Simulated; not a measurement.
# K: biaxial against axial strain, part 2 of 2

Aim: for K, map the energy over biaxial and axial strain.

DFT PBE+D3(BJ), scalar-relativistic, plane waves, PAW.

**13. Checking the result**

This run ends as converged. Convergence says nothing about whether the input makes sense.

Look at the input: kpoints.mp_grid.grid is [1, 1, 1]. The zone is sampled at a single point, which suits only large cells or molecules.

To undo it: set kpoints.mp_grid.grid to [6, 6, 12].

| run | ending | energy change | pressure (GPa) | gap (eV) | force (eV/Å) | cycles | time |
| --- | --- | --- | --- | --- | --- | --- | --- |
| step 11 | converged | 0 | 0.1 | 0.00 | 0.00 | 6 | 13 s |
| altered | converged | -232.2 meV/atom | 0.1 | 0.00 | 0.00 | 7 | 1.1 s |

Changing the k-point mesh moves the energy by -232.2 meV/atom. Sampling errors of the energy have no fixed sign. Cost: 7 SCF cycles against 6, 1.1 s against 13 s.

**14. p = 0.000, q = 0.080**

Contents of input.yaml:

```yaml
crystal:
  lattice:
    - [10.07960559, 0.0, 0.0]
    - [0.0, 10.07960559, 0.0]
    - [0.0, 0.0, 4.6705661964]
  atoms:
    - { symbol: K, position: [0.0, 0.0, 0.0] }
basis:
  ecutwfc: 420
kpoints:
  mp_grid: { grid: [6, 6, 12] }
hamiltonian:
  xc: pbe
  dispersion: d3bj
scf:
  occupations: { method: gaussian, width: 0.15 }
output:
  forces: true
  stress: true
  eigenvalues: true
```

The run is started by

```console
$ dft run input.yaml --threads 1 --pin off --max-ram 1228MiB --backend cpu --events-out ev --progress --plain --runs-dir out
```

Log, cut to the lines that bear on the results:

```text
[...]
SCF converged after 6 iterations
Free energy (F): -1537.295394 eV
[...]
E sigma→0 (E₀):  -1537.288173 eV
Entropy (-TS):   -0.014442 eV (-14.442 meV/atom)
Fermi energy:    -1.719660 eV
[...]
--- Forces (eV/Å), atoms counted from 1 ---
  atom   1  K     -0.00000000    -0.00000000     0.00000000
[...]
--- Stress (GPa, compression-positive) ---
       -0.004936       0.000000       0.000000
        0.000000      -0.004936       0.000000
        0.000000       0.000000      -0.146883
  P = ⅓ Tr σ = -0.0523 GPa (-0.523 kbar)
--- Band table (eV; the first three rows and the last of 70) ---
  k-point 0: bands = ["-34.3535", "-17.8428", "-17.8428", "-17.7768", "-2.2550", "-0.2561", "-0.2561", "0.1978", "0.4558"]
[...]
```

It took 14 s on 1 thread of an Arm CPU, shared host; peak memory 0.74 GiB.

**15. At p = 0.080, q = -0.080**

input.yaml: that of step 14 with these lines changed.

```diff
@@ -2,5 +2,5 @@
   lattice:
-    - [10.07960559, 0.0, 0.0]
-    - [0.0, 10.07960559, 0.0]
-    - [0.0, 0.0, 4.6705661964]
+    - [10.8859740372, 0.0, 0.0]
+    - [0.0, 10.8859740372, 0.0]
+    - [0.0, 0.0, 3.9786304636]
   atoms:
```

The run is started by

```console
$ dft run input.yaml --threads 1 --pin off --max-ram 1228MiB --backend cpu --events-out ev --progress --plain --runs-dir out
```

Log, cut to the lines that bear on the results:

```text
Warning: RAYON_NUM_THREADS=1 ignored (pool sized by the plan → 1); use --threads N
[...]
Pseudopotentials: kind: paw
Pseudopotential: K, paw, valence charge 9, recommended cutoff 420 eV (normal), K.paw
Functional definition: PBE
[...]
Crystal: 1 atoms, lattice volume = 471.485 Å³
Basis set: ecut = 420 eV, 9197 PW (Γ), exchange–correlation on 150×150×54 points (8 copies of the dense FFT grid, shifted against one another)
Bands: 9, of which v1, the nominal top of the filled ones, is band 5 counted from 1 (4 counted from 0)
Symmetry: 16 space group operations
Space group: P4/mmm (ITA 123), of the structure as read, at distance tolerance 7.8e-5 Å
k-points: 70 of 432
[...]
SCF iter   1: F=—  HF=-1537.304766 eV  |F-HF|=—  |Δ(HF+E_count)|=         —  Δρ=2.44e-4  dr2=6.91e-4  ethr=1.77e-3  ⟨swp⟩=6.8  Hψ=5414  notcnv=0
[...]
SCF iter   6: F=-1537.306280 eV  HF=-1537.306280 eV  |F-HF|=2.50e-10  |Δ(HF+E_count)|=   6.21e-9  Δρ=9.65e-7  dr2=1.40e-8  ethr=1.11e-9  ⟨swp⟩=8.3  Hψ=3720  notcnv=0
[...]
SCF converged after 6 iterations
Free energy (F): -1537.306280 eV
[...]
E sigma→0 (E₀):  -1537.299246 eV
Entropy (-TS):   -0.014067 eV (-14.067 meV/atom)
Fermi energy:    -1.709540 eV
[...]
--- Forces (eV/Å), atoms counted from 1 ---
  atom   1  K     -0.00000000     0.00000000     0.00000000
[...]
--- Stress (GPa, compression-positive) ---
       -0.002628       0.000000       0.000000
        0.000000      -0.002628       0.000000
        0.000000       0.000000       0.141744
  P = ⅓ Tr σ = 0.0455 GPa (0.455 kbar)
--- Band table (eV; the first three rows and the last of 70) ---
  k-point 0: bands = ["-34.2874", "-17.7771", "-17.7771", "-17.6695", "-2.4359", "-0.4662", "-0.4662", "0.1094", "0.3557"]
[...]
```

It took 16 s on 1 thread of an Arm CPU, shared host; peak memory 0.74 GiB.

**16. p = 0.080, q = 0.000**

input.yaml: that of step 15 with these lines changed.

```diff
@@ -4,3 +4,3 @@
     - [0.0, 10.8859740372, 0.0]
-    - [0.0, 0.0, 3.9786304636]
+    - [0.0, 0.0, 4.32459833]
   atoms:
```

The run is started by

```console
$ dft run input.yaml --threads 1 --pin off --max-ram 1228MiB --backend cpu --events-out ev --progress --plain --runs-dir out
```

Log, cut to the lines that bear on the results:

```text
[...]
SCF converged after 6 iterations
Free energy (F): -1537.317404 eV
[...]
E sigma→0 (E₀):  -1537.310310 eV
Entropy (-TS):   -0.014187 eV (-14.187 meV/atom)
Fermi energy:    -1.779747 eV
[...]
--- Forces (eV/Å), atoms counted from 1 ---
  atom   1  K      0.00000000    -0.00000000     0.00000000
[...]
--- Stress (GPa, compression-positive) ---
       -0.002420       0.000000       0.000000
        0.000000      -0.002420       0.000000
        0.000000       0.000000      -0.038928
  P = ⅓ Tr σ = -0.0146 GPa (-0.146 kbar)
--- Band table (eV; the first three rows and the last of 70) ---
  k-point 0: bands = ["-34.3555", "-17.8463", "-17.8463", "-17.7669", "-2.3876", "-0.4453", "-0.4453", "0.0916", "0.3560"]
[...]
```

Wall time 18 s (1 thread of an Arm CPU, shared host); peak memory 0.78 GiB.

**17. The scan collected**

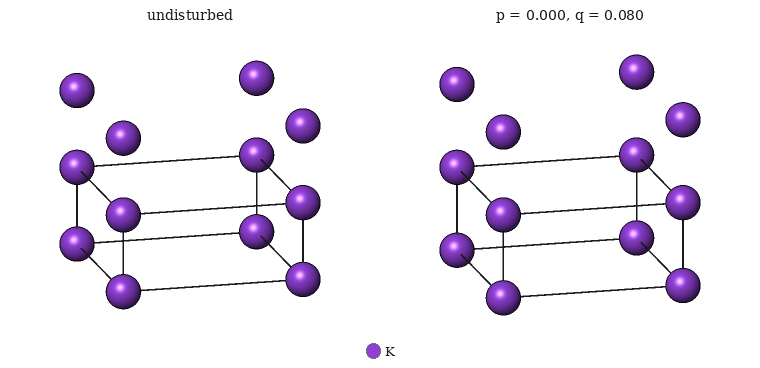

The undisturbed cell and the costliest point of the scan, at one scale, with neighbouring cells.

Energy above the undisturbed cell in meV/atom; points alike by symmetry are filled in, and a dash was not computed:

```csv
p \ q,-0.080,-0.040,0.000,0.040,0.080
-0.080,7.7,–,-3.4,–,20.2
-0.040,–,–,–,–,–
0.000,11.1,–,0.0,–,23.7
0.040,–,–,–,–,–
0.080,12.8,–,1.6,–,–
```

Pressure in GPa:

| p \ q | -0.080 | -0.040 | 0.000 | 0.040 | 0.080 |
| --- | --- | --- | --- | --- | --- |
| -0.080 | 0.1 | – | 0.0 | – | -0.1 |
| -0.040 | – | – | – | – | – |
| 0.000 | 0.1 | – | 0.0 | – | -0.1 |
| 0.040 | – | – | – | – | – |
| 0.080 | 0.0 | – | 0.0 | – | – |

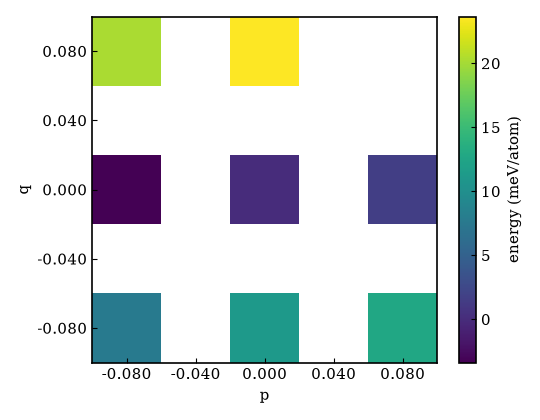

The energy map; blank cells were not computed.

**18. Results**

The summary covers parts 1 to 2.

| quantity | value |
| --- | --- |
| highest point | 23.7 meV/atom at (p, q) = (0.000, 0.080) |
| lowest point away from the origin | -3.4 meV/atom at (-0.080, 0.000) |
| step 6, run with lower_state_search light (against step 5) | 0.0 meV/atom |
| step 8, run with accuracy low, ecutwfc left out (against step 7) | 0.0 meV/atom |
| step 10, run with occupations.method methfessel_paxton, occupations.width 0.025, preconditioner kerker_dos (against step 9) | +3.0 meV/atom |
| step 12, run with mp_grid.grid [1, 1, 1] (against step 11) | converged, 7 SCF cycles |

Of the points run, the lowest is (-0.080, 0.000), 3.4 meV/atom below the undisturbed cell, which was taken as given and not relaxed at this level.
